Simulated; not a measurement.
# ZnS: the dielectric function

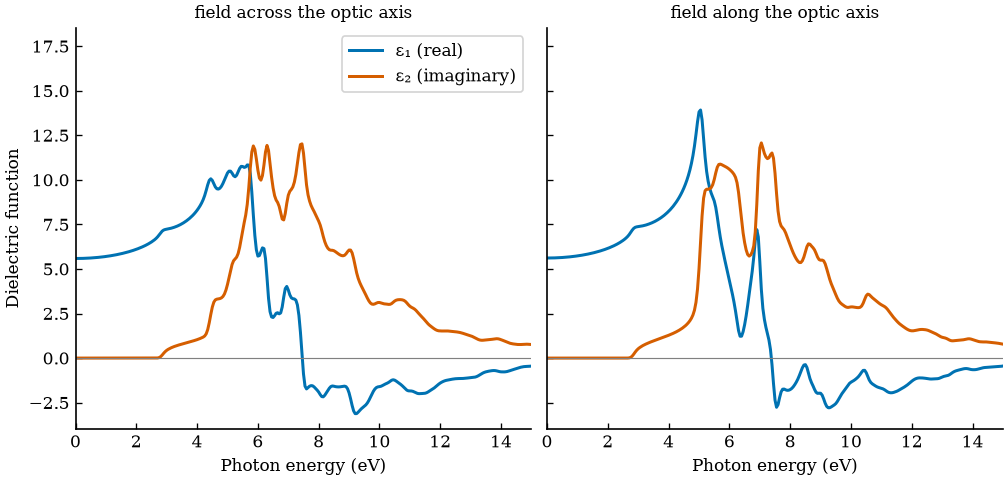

Wurtzite-2H (ZnS), hexagonal, space group P6₃mc (No. 186), a = 3.811 Å and c = 6.234 Å. The program computed the response with r²SCAN, from independent transitions between the bands, on a mesh of 9 × 9 × 4 k-points, with Gaussian lines of 0.17 eV full width.

With the ions held still, the dielectric constant at zero frequency is 5.59 with the field across the optic axis; its root, 2.36, is the refractive index between the lattice vibrations and the gap. ε₂ is largest at 7.5 eV (12.0) and almost as large at 5.9 eV, with a further clear peak at 6.3 eV. ε₁ turns negative at 7.5 eV. With the field along the optic axis, ε₁ starts from 5.62 (an index of 2.37). ε₂ is largest at 7.0 eV, where it reaches 12.1, with further clear peaks at 5.7, 8.6 and 10.6 eV. ε₁ turns negative at 7.4 eV. The smallest vertical gap on the mesh is 2.82 eV.

Small bumps, above all near the onset, can be left over from the k-mesh. The attraction between electron and hole is left out; it would move strength to lower energies. Local fields are left out too. r²SCAN as a rule gives too small a gap, so direct absorption probably starts at a higher energy in the real crystal.

The run (SCF and optical response, r2SCAN, ZnS, 4 atoms, k-mesh 7×7×4, cutoff 500 eV, dense mesh 9×9×4) took 1.7 min on 4 threads of Arm Neoverse V1, shared host.
